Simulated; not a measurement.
# AlBH (quartet): correlated methods under varied settings at distance B1–Al2 = 3.167 Å

What do other methods and options give for AlBH (quartet) at this geometry, and how long do they take?

Method: the settings change from run to run; program: unnamed code, Gaussian basis.

16 further runs of the same task are left out: 1 for a known fault of the program, 10 that didn't finish, 5 set aside as unsound or not needed.

## Step 1: The system

The geometry derives from a PBE0/def2-TZVP stationary point (not a proven minimum). One bond is set to the value named and the two fragments are kept rigid.

3 atoms, charge 0, spin multiplicity 4.

Atoms are counted from 1 here; the program's logs count them from 0.

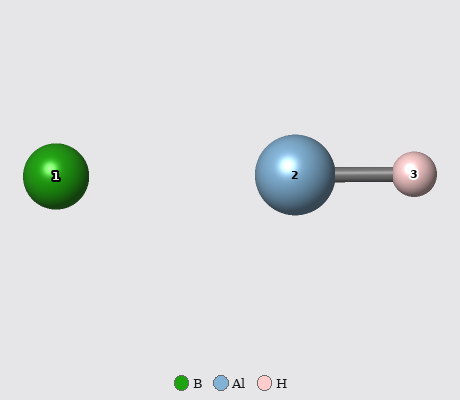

The structure; boron green, aluminium light blue, hydrogen pink; atoms are numbered from 1 in the order of the file.

## Step 2: CISDTQ/STO-3G

File in.yaml:

```yaml
crystal:
  periodic: [false, false, false]
  atoms:
    - {symbol: B, position_ang: [0.000000, 0.000000, 2.637000]}
    - {symbol: Al, position_ang: [0.000000, 0.000000, -0.530000]}
    - {symbol: H, position_ang: [0.000000, 0.000000, -2.107000]}
basis:
  gaussian: {orbitals: STO-3G}
magnetization: {spin_polarized: false, initial_magnetization: 3}
correlation: {active_space: {ras: {orbitals: [2, 3, 4], electrons: 7, max_holes: 4, max_particles: 4}, fixed_orbitals: true}}
```

Started as:

```
dft run in.yaml --threads 1 --pin off --events-out ev --progress --plain --max-ram 2393MiB
```

Log:

```text
Functional definition: HF
  name "HF"
  cite "Fock, Z. Phys. 61, 126 (1930) doi:10.1007/BF01340294"
  parent pbe
  exchange = exact_x
  correlation = 0
163 factors; integrals over basis functions are off by at most 9.5e-5 eV
mean field evaluation 1: about -7166.7536 eV, gradient 1.2e1 eV
mean field evaluation 2: about -7166.7586 eV, gradient 1.2e1 eV
mean field evaluation 4: about -7167.7022 eV, gradient 8.1e0 eV
mean field evaluation 8: about -7168.6937 eV, gradient 6.4e0 eV
mean field evaluation 16: about -7172.6776 eV, gradient 8.6e-6 eV
mean field evaluation 32: about -7172.6769 eV, gradient 1.7e-1 eV
mean field evaluation 64: about -7171.4951 eV, gradient 8.9e-3 eV
mean field -7172.67762396 eV, -263.5910408650 hartree, gradient 3.7e-7 eV, S^2 3.750000; 7 other end points of the search recorded, 0 dependent functions left out
reference -7172.67762396 eV, -263.5910408650 hartree; 11, 8 occupied and 4, 7 virtual orbitals, 163 factors
state -7173.85558133 eV, -263.6343300000 hartree
Total energy: -7173.85558133 eV, -263.6343300000 hartree
```

It took 0.96 s on 1 thread of Arm Neoverse N1, shared host.

From the report: 1,083 determinants.

## Step 3: NEVPT2(3,6)/cc-pVDZ

File in.yaml:

```yaml
crystal:
  periodic: [false, false, false]
  atoms:
    - {symbol: B, position_ang: [0.000000, 0.000000, 2.637000]}
    - {symbol: Al, position_ang: [0.000000, 0.000000, -0.530000]}
    - {symbol: H, position_ang: [0.000000, 0.000000, -2.107000]}
basis:
  gaussian: {orbitals: cc-pVDZ, point_charges: [{charge: 1.00, position_ang: [3.947, -0.930, -0.755]}]}
magnetization: {spin_polarized: false, initial_magnetization: 3}
correlation: {method: sc_nevpt2, electrons: valence, active_space: {window: {electrons: 3, orbitals: 6}, states: [{multiplicity: 4, weights: [1, 0.5, 1]}]}}
accuracy: high
scf: {lower_state_search: off}
```

Launched as before.

Log, shortened:

```text
Functional definition: HF
  name "HF"
  cite "Fock, Z. Phys. 61, 126 (1930) doi:10.1007/BF01340294"
  parent pbe
[...]
713 factors; integrals over basis functions are off by at most 6.3e-9 eV
[...]
mean field -7264.13977002 eV, -266.9522127376 hartree, gradient 8.1e-8 eV, S^2 3.750000; 0 other end points of the search recorded, 0 dependent functions left out
reference -7264.13977002 eV, -266.9522127376 hartree; 11, 8 occupied and 26, 29 virtual orbitals, 713 factors
state -7264.22603069 eV, -266.9553827585 hartree
state -7263.98099261 eV, -266.9463777753 hartree
state -7263.58463507 eV, -266.9318119044 hartree
state -7264.22603069 eV, -266.9553827585 hartree; corrected -7266.44402735 eV, -267.0368926323 hartree
state -7263.98099261 eV, -266.9463777753 hartree; corrected -7266.18156134 eV, -267.0272471846 hartree
state -7263.58463507 eV, -266.9318119044 hartree; corrected -7265.81294170 eV, -267.0137006626 hartree
Total energy: -7266.13909989 eV, -267.0256867549 hartree
Checks for a lower state left out: stability, starts, cluster_reference, orbital_swaps, neighbouring_geometries, increment
```

Run time: 1.4 s. Hardware: 1 thread of Arm Neoverse N1, shared host.

From the report: 20 determinants; active occupations (of the averaged states) 0.99, 0.71, 0.52, 0.48, 0.28, 0.01.

## Step 4: CASCI(3,6)/6-31G

File in.yaml:

```yaml
crystal:
  periodic: [false, false, false]
  atoms:
    - {symbol: B, position_ang: [0.000000, 0.000000, 2.637000]}
    - {symbol: Al, position_ang: [0.000000, 0.000000, -0.530000]}
    - {symbol: H, position_ang: [0.000000, 0.000000, -2.107000]}
basis:
  gaussian: {orbitals: 6-31G}
magnetization: {spin_polarized: false, initial_magnetization: 3}
correlation: {active_space: {window: {electrons: 3, orbitals: 6}, fixed_orbitals: true, states: [{multiplicity: 4, weights: [0.5, 1]}]}}
output: {forces: true}
```

Launched as before.

Log, shortened:

```text
Functional definition: HF
  name "HF"
  cite "Fock, Z. Phys. 61, 126 (1930) doi:10.1007/BF01340294"
  parent pbe
[...]
499 factors; integrals over basis functions are off by at most 8.1e-8 eV
[...]
mean field -7262.87408144 eV, -266.9056995400 hartree, gradient 1.1e-6 eV, S^2 3.750000; 16 other end points of the search recorded, 0 dependent functions left out
reference -7262.87408144 eV, -266.9056995400 hartree; 11, 8 occupied and 13, 16 virtual orbitals, 499 factors
state -7262.93347605 eV, -266.9078822517 hartree
state -7262.29709992 eV, -266.8844958603 hartree
[...]
Total energy: -7262.50922530 eV, -266.8922913241 hartree
Atom 0 at     0.000000     0.000000     2.637000 Å, force     0.000000    -0.000000     0.006650 eV/Å
Atom 1 at     0.000000     0.000000    -0.530000 Å, force    -0.000000    -0.000000     0.281032 eV/Å
Atom 2 at     0.000000     0.000000    -2.107000 Å, force     0.000000     0.000000    -0.287682 eV/Å
Dipole moment:     0.000000    -0.000000     0.186829 e Å
```

It took 1.2 s on 1 thread of Arm Neoverse N1, shared host.

From the report: 8 determinants; active occupations (of the averaged states) 1.00, 0.91, 0.60, 0.40, 0.09, 0.00.

## Step 5: BCCD on ROHF/6-31G*

File in.yaml:

```yaml
crystal:
  periodic: [false, false, false]
  atoms:
    - {symbol: B, position_ang: [0.000000, 0.000000, 2.637000]}
    - {symbol: Al, position_ang: [0.000000, 0.000000, -0.530000]}
    - {symbol: H, position_ang: [0.000000, 0.000000, -2.107000]}
basis:
  gaussian: {orbitals: "6-31G*"}
magnetization: {spin_polarized: false, initial_magnetization: 3}
correlation: {method: bccd, electrons: outside_noble_gas}
accuracy: high
```

The command is unchanged.

Log, shortened:

```text
Functional definition: HF
  name "HF"
  cite "Fock, Z. Phys. 61, 126 (1930) doi:10.1007/BF01340294"
  parent pbe
[...]
639 factors; integrals over basis functions are off by at most 3.5e-9 eV
[...]
mean field -7263.15176191 eV, -266.9159041090 hartree, gradient 7.1e-8 eV, S^2 3.750000; 20 other end points of the search recorded, 0 dependent functions left out
[...]
determinant -7263.15176191 eV, -266.9159041090 hartree, with singles and doubles -7265.99357329 eV, -267.0203387510 hartree
determinant -7262.94662398 eV, -266.9083654292 hartree, with singles and doubles -7265.74151544 eV, -267.0110757958 hartree
determinant -7262.74889043 eV, -266.9010988554 hartree, with singles and doubles -7265.54724232 eV, -267.0039363903 hartree
determinant -7262.61698405 eV, -266.8962513853 hartree, with singles and doubles -7264.89767355 eV, -266.9800651783 hartree
[...]
determinant -7262.94662398 eV, -266.9083654292 hartree, with singles and doubles -7265.74153900 eV, -267.0110766616 hartree
determinant -7262.74889043 eV, -266.9010988554 hartree, with singles and doubles -7265.54801843 eV, -267.0039649122 hartree
determinant -7262.07230662 eV, -266.8762348590 hartree, with singles and doubles -7265.85379415 eV, -267.0152019625 hartree
6 core orbitals not correlated: weight in the atoms' cores, before any rotation towards them, 1.000 or more for the frozen orbitals, at most 0.000 for the correlated occupied ones
reference -7263.15176191 eV, -266.9159041090 hartree; 5, 2 occupied and 25, 28 virtual orbitals, 639 factors
second order -1.84287047 eV of doubles, -0.06844785 eV of singles
cycle   1  -2.86241329 eV  change   -7.0e-3 eV  update   1.9e-2
[...]
cycle  39  -2.84160717 eV  change   1.4e-10 eV  update  4.6e-10
WARN: the results are in doubt because among natural orbitals full CI differs from the method by -0.086 eV
Total energy: -7265.99336907 eV, -267.0203312463 hartree
In doubt: among natural orbitals full CI differs from the method by -0.086 eV
```

It took 11 s on 1 thread of Arm Neoverse N1, shared host.

From the report: correlation -2.8416 eV; largest double amplitude 0.14. Mind the lines of doubt at the end of the log.

## Step 6: CASSCF(3,9)/def2-SVP

Changes to in.yaml since step 5:

```diff
@@ -7,5 +7,5 @@
 basis:
-  gaussian: {orbitals: "6-31G*"}
+  gaussian: {orbitals: def2-SVP}
 magnetization: {spin_polarized: false, initial_magnetization: 3}
-correlation: {method: bccd, electrons: outside_noble_gas}
-accuracy: high
+correlation: {active_space: {window: {electrons: 3, orbitals: 9}}}
+scf: {lower_state_search: light}
```

Same command.

Log:

```text
Functional definition: HF
  name "HF"
  cite "Fock, Z. Phys. 61, 126 (1930) doi:10.1007/BF01340294"
  parent pbe
  exchange = exact_x
  correlation = 0
355 factors; integrals over basis functions are off by at most 1.1e-3 eV
mean field evaluation 1: about -7259.0460 eV, gradient 5.7e0 eV
mean field evaluation 2: about -7259.0475 eV, gradient 5.7e0 eV
mean field evaluation 4: about -7259.7535 eV, gradient 1.7e0 eV
mean field evaluation 8: about -7259.8268 eV, gradient 1.1e-1 eV
mean field evaluation 16: about -7260.7853 eV, gradient 6.2e-3 eV
mean field evaluation 32: about -7260.5687 eV, gradient 7.3e-3 eV
mean field evaluation 64: about -7260.7837 eV, gradient 1.9e-1 eV
mean field evaluation 96: about -7260.3744 eV, gradient 2.4e-1 eV
mean field evaluation 128: about -7259.8267 eV, gradient 1.1e-1 eV
mean field -7260.78500606 eV, -266.8289274357 hartree, gradient 1.4e-6 eV, S^2 3.750000; 18 other end points of the search recorded, 0 dependent functions left out
reference -7260.78500606 eV, -266.8289274357 hartree; 11, 8 occupied and 26, 29 virtual orbitals, 355 factors
state -7261.06632991 eV, -266.8392658968 hartree
Total energy: -7261.06632991 eV, -266.8392658968 hartree
```

Run time: 14 s. Hardware: 1 thread of Arm Neoverse N1, shared host.

From the report: 84 determinants; active occupations 0.99, 0.79, 0.79, 0.21, 0.20, 0.01, 0.00, 0.00, 0.00.

## Step 7: BCCD(T) on ROHF/def2-SVP

Changes to in.yaml since step 6:

```diff
@@ -7,5 +7,5 @@
 basis:
-  gaussian: {orbitals: def2-SVP}
+  gaussian: {orbitals: def2-SVP, point_charges: [{charge: 0.50, position_ang: [3.145, -0.391, -0.492]}]}
 magnetization: {spin_polarized: false, initial_magnetization: 3}
-correlation: {active_space: {window: {electrons: 3, orbitals: 9}}}
+correlation: {method: bccd_t, electrons: valence}
 scf: {lower_state_search: light}
```

Launched as before.

Log, shortened:

```text
Functional definition: HF
  name "HF"
  cite "Fock, Z. Phys. 61, 126 (1930) doi:10.1007/BF01340294"
  parent pbe
[...]
355 factors; integrals over basis functions are off by at most 1.1e-3 eV
[...]
mean field -7261.04515635 eV, -266.8384877828 hartree, gradient 9.5e-7 eV, S^2 3.750000; 25 other end points of the search recorded, 0 dependent functions left out
[...]
determinant -7261.04515635 eV, -266.8384877828 hartree, with singles and doubles -7264.11776295 eV, -266.9514039927 hartree
determinant -7260.90716214 eV, -266.8334165891 hartree, with singles and doubles -7263.93756362 eV, -266.9447817893 hartree
determinant -7260.66541075 eV, -266.8245323891 hartree, with singles and doubles -7263.68996803 eV, -266.9356828194 hartree
determinant -7260.60863091 eV, -266.8224457685 hartree, with singles and doubles -7263.72122353 eV, -266.9368314375 hartree
[...]
determinant -7260.60863091 eV, -266.8224457685 hartree, with singles and doubles -7263.75982902 eV, -266.9382501633 hartree
determinant -7259.86259673 eV, -266.7950295182 hartree, with singles and doubles -7263.98697163 eV, -266.9465975001 hartree
determinant -7259.73395463 eV, -266.7903020083 hartree, with singles and doubles -7263.96552471 eV, -266.9458093403 hartree
[...]
6 core orbitals not correlated: weight in the atoms' cores, before any rotation towards them, 1.000 or more for the frozen orbitals, at most 0.000 for the correlated occupied ones
reference -7261.04515635 eV, -266.8384877828 hartree; 5, 2 occupied and 26, 29 virtual orbitals, 355 factors
second order -2.03094825 eV of doubles, -0.07588459 eV of singles
cycle   1  -3.08352909 eV  change   -5.0e-3 eV  update   1.3e-2
[...]
cycle  14  -3.06990623 eV  change   -1.1e-6 eV  update   4.8e-6
perturbative correction -0.08988115 eV, -0.0033030715 hartree
Total energy: -7264.20494374 eV, -266.9546078273 hartree
```

It took 10 s on 1 thread of Arm Neoverse N1, shared host.

From the report: correlation -3.1598 eV; largest double amplitude 0.09.

## Step 8: The runs in one table

 † marks a result that the program doubts.

```tsv
level	correlated	functions	energy (eV)	time
CISDTQ/STO-3G	valence	15	-7173.8556	0.96 s
NEVPT2(3,6)/cc-pVDZ (mean of several states, beside a point charge)	valence	37	-7266.1391	1.4 s
CASCI(3,6)/6-31G (mean of several states)		24	-7262.5092	1.2 s
BCCD on ROHF/6-31G* †	outside noble gas	36	-7265.9934	11 s
CASSCF(3,9)/def2-SVP		37	-7261.0663	14 s
BCCD(T) on ROHF/def2-SVP (beside a point charge)	valence	37	-7264.2049	10 s
```

## Step 9: Outcome

```
quantity                       value
    runs                           6
quickest       CISDTQ/STO-3G, 0.96 s
 slowest  CASSCF(3,9)/def2-SVP, 14 s
```

**Reading.** Total energies in different bases, with other cores or another treatment of relativity can't be set against each other. CASSCF(3,9)/def2-SVP took 15 times as long as CISDTQ/STO-3G; the jobs differ in more than the method.
